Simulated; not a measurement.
# AlN (Fm-3m): phonons and vibrational spectra, part 2 of 2

The cell of AlN (Fm-3m) is at rest. What are its phonons? After the zone centre comes a 4×4×4 q mesh on a 12×12×12 k mesh.

DFT LDA, scalar-relativistic, plane waves, PAW; PAW set soft_1.

So far. Step 2 (Linear response at the zone centre): Before it was imposed, the acoustic sum rule was missed by 2.0e-4 eV/Å² and the charge sum rule by 2.7e-6 e. Small misses are needed for a sound result but don't prove that mesh and cutoff are converged. The lowest optical mode is real, 478 cm⁻¹.

**3. Response at finite wavevector**

Stability and thermal properties need the whole zone. Linear response on a 4×4×4 q mesh gives force constants as far as a supercell of that size would, and the tensors from the zone-centre run are typed in so that the long-range dipole term is interpolated apart.

File input.yaml:

```yaml
crystal:
  lattice:
    - [0.0, 2.0050964203, 2.0050964203]
    - [2.0050964203, 0.0, 2.0050964203]
    - [2.0050964203, 2.0050964203, 0.0]
  atoms:
    - { symbol: Al, position: [0.5, 0.5, 0.5] }
    - { symbol: "N", position: [0.0, 0.0, 0.0] }
kpoints:
  mp_grid: { grid: [12, 12, 12] }
hamiltonian:
  xc: lda
  pseudopotentials: { kind: paw, paw: { folder: soft_1 }, xc_functional: pbe }
scf:
  occupations: { method: fixed }
output:
  eigenvalues: true
phonons:
  method: dfpt
  qmesh: [4, 4, 4]
  temperatures: { t_max: 1000, t_step: 50 }
  qpath:
    path:
      - [[0.0, 0.0, 0.0], [0.5, 0.0, 0.5], [0.625, 0.25, 0.625]]
      - [[0.375, 0.375, 0.75], [0.0, 0.0, 0.0], [0.5, 0.5, 0.5], [0.5, 0.25, 0.75], [0.5, 0.0, 0.5]]
    npoints: 10
  non_analytic_term:
    high_frequency_dielectric_tensor: [[5.0367, 0.0, 0.0], [0.0, 5.0367, 0.0], [0.0, 0.0, 5.0367]]
    born_effective_charges:
      - { species: Al, tensor: [[2.9538, 0.0, 0.0], [0.0, 2.9538, 0.0], [0.0, 0.0, 2.9538]] }
      - { species: "N", tensor: [[-2.9538, 0.0, 0.0], [0.0, -2.9538, 0.0], [0.0, 0.0, -2.9538]] }
    source: "zone-centre run at this cell"
```

Started as:

```bash
> dft run input.yaml --threads 4 --pin off --max-ram 10240MiB --backend cpu --events-out ev --progress --plain --runs-dir out
```

Numbers of over 12 decimals in the logs are rounded to 6 here.

Log:

```text
[...]
Crystal: 2 atoms, lattice volume = 16.123 Å³
Basis set: ecut = 420 eV, 331 PW (Γ), exchange–correlation on 40×40×40 points (8 copies of the dense FFT grid, shifted against one another)
Bands: 8, of which v1, the nominal top of the filled ones, is band 4 counted from 1 (3 counted from 0)
Symmetry: 48 space group operations
k-points: 72 of 1728
[...]
SCF iter   1: F=—  HF=-890.756167 eV  |F-HF|=—  |Δ(HF+E_count)|=         —  Δρ=1.31e-1  dr2=3.08e0  ethr=3.10e-3  ⟨swp⟩=4.0  Hψ=3634  notcnv=0  defer=99
[...]
SCF iter   7: F=-889.663327 eV  HF=-889.663327 eV  |F-HF|=2.39e-12  |Δ(HF+E_count)|=  3.37e-10  Δρ=2.50e-7  dr2=5.66e-12  ethr=1.00e-12  ⟨swp⟩=5.1  Hψ=3432  notcnv=0
SCF 1 converged in 7 iterations: F = -889.663327 eV  dr2 = 5.66e-12
[...]
NSCF: frozen V_eff on 72 k-points
[...]
DFPT response loops at q = (0, 0, 0) (fractional): preconditioner auto → none (the input reference at scf.mixing.eps_inf says where Resta's filter doesn't serve); β = 0.50; Broyden in place of MSR1
[...]
SCF converged after 7 iterations
Free energy (F): -889.663327 eV
[...]
Internal energy: -889.663327 eV  (E = F + TS)
E sigma→0 (E₀):  -889.663327 eV
Fermi energy:    11.282477 eV
[...]
--- Band table (eV; the first three rows and the last of 72) ---
[...]
--- Phonons (Γ-DFPT): 2 representative perturbations + reference (Σ response iterations 7) ---
  ASR residual: 1.761e-4 → 0.000e0 eV/Å²; symmetrization residual: 5.374e-7 eV/Å²
  ASR residual per site (eV/Å²): 3.07e-5 1.76e-4
  Γ frequencies (cm⁻¹): 0.00 0.00 0.00 478.11 478.11 478.11
--- Phonons (arbitrary-q DFPT): 8 irreducible q on the 4×4×4 mesh ---
  q = [0.0000, 0.0000, 0.0000] (star 1, of the zone-centre solve; hermiticity 1.39e-7, symmetrization 1.39e-14): -0.00 0.00 0.00 478.11 478.11 478.11
  q = [0.0000, 0.0000, 0.2500] (star 8, 2 solved perturbations on 936 of 1728 k-point pairs; hermiticity 5.02e-8, symmetrization 1.36e-14): 219.85 219.85 435.14 476.49 476.49 861.46
[...]
q = [0.0000, 0.2500, 0.2500] (star 6, 4 solved perturbations in 1608 linear systems a pass and spin channel, the states on 510 of 1728 k-point pairs; hermiticity 1.12e-7, symmetrization 8.03e-15): 273.95 273.95 390.06 534.45 534.45 791.08
[...]
sum rule: each row above includes the acoustic sum rule's correction from the zone centre's row sums; it moved no ω² by more than (1.85 cm⁻¹)²
  mesh force constants: q→R imaginary residual 1.76e-18; ASR residual 1.761e-4 → 0.000e0 eV/Å²; symmetrization residual 1.776e-14 eV/Å²
  interpolated dispersion: 63 rows × 6 modes
  density of states and harmonic sums: on the 28×28×28 q-mesh, interpolated from the force constants of a 4×4×4 supercell (with the dipole–dipole term of supplied tensors)
  largest difference from the sums on the solved wave vectors: F 6.21e-3 eV, S 1.04e-5 and C_V 3.91e-6 eV/K
  zero-point energy: 0.185724 eV/cell   skipped modes (ω ≤ 0): 3   left out of the sums: 2.28e-5 of the cell's modes: C_V's classical limit lies that fraction below 3 k_B per atom; for a crystal, a wire or a layer, F and S can be off by more, and a phonons.interpolated_qmesh denser along its periods is the remedy for the sampling
```

Run time: 33 s. Hardware: 4 threads of Arm Neoverse V1, shared host; peak memory 0.78 GiB; 2.1 min of CPU time.

This step gave:

```yaml
sum_rule_residual_before_enforcement: 1.76e-4 eV/Å²
lowest_frequency_on_the_path: 0 cm⁻¹
highest_frequency_on_the_path_or_at_a_solved_wavevector: 895.5 cm⁻¹
mean_frequency: 499.3 cm⁻¹
debye_temperature_second_moment: 976 K
logarithmic_mean_frequency: 470.5 cm⁻¹
lowest_mode_on_the_q_mesh_acoustic_modes_at_gamma_apart: 219.8 cm⁻¹
zero_point_energy_per_atom: 92.86 meV
heat_capacity_at_300_k: 15.81 J/(mol atoms K)
vibrational_entropy_at_300_k: 10.11 J/(mol atoms K)
```

Frequencies (cm⁻¹) solved at each irreducible wavevector; negative means imaginary. Frequencies by wavevector, by row:

| q in reciprocal lattice units | star | mode 1 | mode 2 | mode 3 | mode 4 | mode 5 | mode 6 |
| --- | --- | --- | --- | --- | --- | --- | --- |
| 0 0 0 | 1 | 0 | 0 | 0 | 478.1 | 478.1 | 478.1 |
| 0 0 0.25 | 8 | 219.8 | 219.8 | 435.1 | 476.5 | 476.5 | 861.5 |
| 0 0 -0.5 | 4 | 310.8 | 310.8 | 459.7 | 459.7 | 688.5 | 764 |
| 0 0.25 0.25 | 6 | 273.9 | 273.9 | 390.1 | 534.5 | 534.5 | 791.1 |
| 0 0.25 -0.5 | 24 | 322.9 | 372.2 | 520 | 532.5 | 610.9 | 739.1 |
| 0 0.25 -0.25 | 12 | 293.8 | 378.7 | 480.6 | 511.8 | 616.1 | 766.7 |
| 0 -0.5 -0.5 | 3 | 334.3 | 334.3 | 476.2 | 581.3 | 581.3 | 731.6 |
| 0.25 -0.5 -0.25 | 6 | 398.2 | 425.9 | 425.9 | 608.8 | 673.5 | 673.5 |

Interpolated from a 4×4×4 q mesh, with the LO-TO term (at Γ the limit along the path; where Γ stands inside the path, tables give the limit on arrival). Phonon branches along the path, in cm⁻¹:

| point | branch 1 | branch 2 | branch 3 | branch 4 | branch 5 | branch 6 |
| --- | --- | --- | --- | --- | --- | --- |
| Γ | 0 | 0 | 0 | 478 | 478 | 896 |
| X | 334 | 334 | 476 | 581 | 581 | 732 |
| U | 339 | 449 | 450 | 543 | 670 | 708 |
| jump to K | 339 | 449 | 450 | 543 | 670 | 708 |
| Γ | 0 | 0 | 0 | 478 | 478 | 896 |
| L | 311 | 311 | 460 | 460 | 688 | 764 |
| W | 398 | 426 | 426 | 609 | 674 | 674 |
| X | 334 | 334 | 476 | 581 | 581 | 732 |

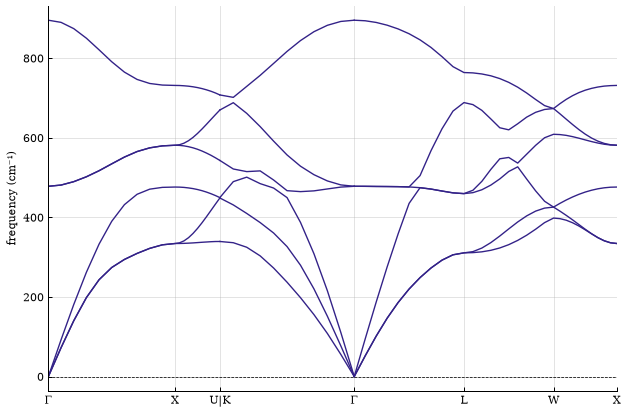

Phonon branches along the path.

The phonon density of states has structure finer than the step of the table below, so its rows give means over 50 cm⁻¹, whole bins alone (the curve runs from 5 to 895 cm⁻¹). Peaks (cm⁻¹: height): 335.0: 0.0211, 475.0: 0.0275, 725.0: 0.0117.

Tetrahedra on a 28×28×28 mesh, mean over bins of 10 cm-1. Interpolated from a 4×4×4 q mesh. Phonon density of states against wavenumber; means over each step:

| wavenumber (cm⁻¹) | phonon density of states (1/cm⁻¹/cell) |
| --- | --- |
| 50 | 6.9e-5 |
| 100 | 3.1e-4 |
| 150 | 8.3e-4 |
| 200 | 0.00188 |
| 250 | 0.00428 |
| 300 | 0.0125 |
| 350 | 0.0150 |
| 400 | 0.00709 |
| 450 | 0.00839 |
| 500 | 0.0202 |
| 550 | 0.0141 |
| 600 | 0.00898 |
| 650 | 0.00610 |
| 700 | 0.00459 |
| 750 | 0.00900 |
| 800 | 0.00414 |
| 850 | 0.00225 |

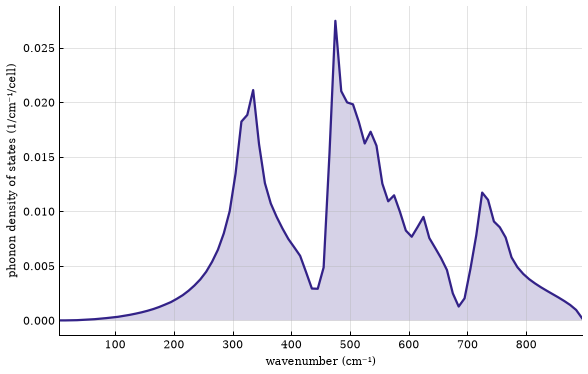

Phonon density of states, plotted against wavenumber.

The partial phonon density of states has structure finer than the step of the table below, so its rows give means over 100 cm⁻¹, whole bins alone (the curve runs from -10 to 931 cm⁻¹). Peaks (cm⁻¹: height): Al 333.3: 0.0191, 475.3: 0.0121; N 487.2: 0.0128, 729.8: 0.0111.

Phonopy on the run's constants, 21x21x21 mesh, Gaussian sigma 6.7 cm-1. Interpolated from a 4×4×4 q mesh. Partial phonon density of states against wavenumber; means over each step; values in 1/cm⁻¹/cell:

| wavenumber (cm⁻¹) | Al | N |
| --- | --- | --- |
| 100 | 2.5e-4 | 1.1e-4 |
| 200 | 0.00158 | 4.6e-4 |
| 300 | 0.0112 | 8.5e-4 |
| 400 | 0.00691 | 4.1e-4 |
| 500 | 0.00704 | 0.0104 |
| 600 | 0.00159 | 0.00780 |
| 700 | 3.2e-4 | 0.00577 |
| 800 | 8.6e-4 | 0.00377 |

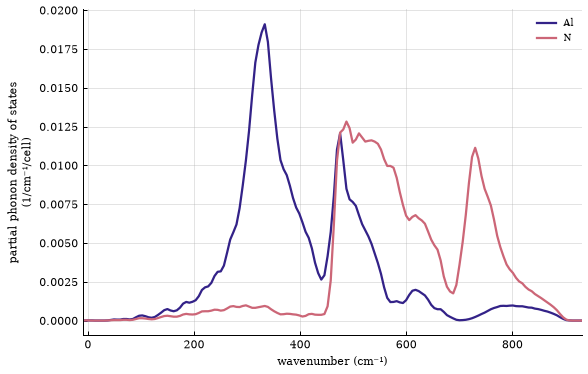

Partial phonon density of states, plotted against wavenumber.

Second derivatives of the energy by pair, one row for each kind of neighbour of each atom listed. Each entry sums the pair over the periodic images of the supercell that the q mesh stands for, and in a polar crystal it holds the long-range dipole part too. Force constants by pair, by row:

| atom | neighbour | distance (Å) | third of the trace (eV/Å²) | along the pair's line (eV/Å²) |
| --- | --- | --- | --- | --- |
| Al1 | itself | 0 | 17.73 | – |
| Al1 | N | 2.005 | -2.035 | -2.004 |
| Al1 | Al | 2.836 | -0.1712 | -3.659 |
| Al1 | N | 3.473 | -0.0901 | 0.912 |
| Al1 | Al | 4.01 | -0.6335 | -1.535 |
| Al1 | N | 4.484 | 0.114 | 0.7024 |
| Al1 | Al | 4.911 | -0.0651 | -0.4864 |
| Al1 | Al | 5.671 | 0.0843 | -0.4855 |
| Al1 | N | 6.015 | 0.0665 | 0.2887 |
| N2 | itself | 0 | 19.09 | – |
| N2 | Al | 2.005 | -2.035 | -2.004 |
| N2 | N | 2.836 | -0.5847 | -3.051 |
| N2 | Al | 3.473 | -0.0901 | 0.912 |
| N2 | N | 4.01 | 0.0103 | -0.4506 |
| N2 | Al | 4.484 | 0.114 | 0.7024 |
| N2 | N | 4.911 | -0.0671 | -0.3836 |
| N2 | N | 5.671 | -0.3103 | -1.075 |
| N2 | Al | 6.015 | 0.0665 | 0.2887 |

Harmonic thermodynamic functions per atom, from the density of states. Interpolated from a 4×4×4 q mesh. Thermodynamic functions, by row:

| T (K) | F_vib (meV/atom) | S (J/mol-atom/K) | C_V (J/mol-atom/K) |
| --- | --- | --- | --- |
| 0 | 92.86 | 0 | 0 |
| 50 | 92.86 | 0.056 | 0.212 |
| 100 | 92.7 | 0.733 | 2.437 |
| 200 | 90.05 | 4.809 | 10.22 |
| 300 | 82.33 | 10.11 | 15.81 |
| 400 | 69.2 | 15.14 | 19 |
| 500 | 51.15 | 19.59 | 20.84 |
| 600 | 28.78 | 23.5 | 21.97 |
| 700 | 2.6 | 26.95 | 22.7 |
| 800 | -26.95 | 30.01 | 23.2 |
| 900 | -59.51 | 32.77 | 23.54 |
| 1000 | -94.78 | 35.26 | 23.8 |

Harmonic mean-square displacement, third of the trace. Interpolated from a 4×4×4 q mesh. Mean square displacements, by row:

| T (K) | Al1 U_eq (Å²) | N2 U_eq (Å²) |
| --- | --- | --- |
| 0 | 0.00172 | 0.00218 |
| 100 | 0.00179 | 0.00223 |
| 300 | 0.00272 | 0.00279 |
| 600 | 0.00475 | 0.00435 |

Symmetry leaves 8 wavevectors to solve. The lowest mode among them, the acoustic zeros apart, lies at q = (0, 0, 0.25) and is real, 220 cm⁻¹.

**4. Summary of results**

```json
{
 "space group (within 0.01 Å)": "Fm-3m",
 "volume per atom": "8.06 Å³",
 "gap on the k-mesh": "4.71 eV",
 "highest optical mode at the zone centre (no LO-TO term)": "478 cm⁻¹",
 "top of the zone-centre spectrum with the field": "896 cm⁻¹",
 "lowest optical zone-centre mode": "478 cm⁻¹",
 "mean high-frequency dielectric constant": "5.04",
 "mean static dielectric constant": "17.7",
 "largest Born charge (third of the trace)": "2.95 e",
 "lowest mode on the q mesh (acoustic modes at Γ apart)": "220 cm⁻¹",
 "highest frequency on the path or at a solved wavevector": "896 cm⁻¹",
 "zero-point energy per atom": "92.9 meV",
 "heat capacity at 300 K": "15.8 J/(mol atoms K)",
 "vibrational entropy at 300 K": "10.1 J/(mol atoms K)",
 "Debye temperature (second moment)": "976 K",
 "imaginary modes on the 4×4×4 q mesh": "none"
}
```

In words: The structure is a minimum as far as tested: no mode is imaginary at the 8 irreducible wavevectors of the 4×4×4 mesh, and the softest away from the acoustic zeros lies at 220 cm⁻¹. Without the field, the optical modes at Γ form one degenerate level at 478 cm⁻¹. The highest mode in this list at Γ, 478.1 cm⁻¹, has its largest share on N (66 % of the kinetic energy). With the macroscopic field of the longitudinal modes the top of the zone-centre spectrum lies at 896 cm⁻¹, against 478 cm⁻¹ without it. Lattice motion raises the mean dielectric constant from 5.037 to 17.67. The strongest infrared line is at 478 cm⁻¹. No mode is Raman active to first order. The PAW files were made for PBE and serve the other functionals too. These are harmonic frequencies at zero temperature: anharmonic shifts, linewidths and thermal expansion are left out.

[Logs are printed without paths, hosts, clocks, repeated set-up lines and the standing remarks that a program may print on its own settings, such as how far it seeks lower states.]

[Hosts, paths, dates, database ids (printed as entryN), source tags and the programs' standing remarks are cut or masked in the printed files.]
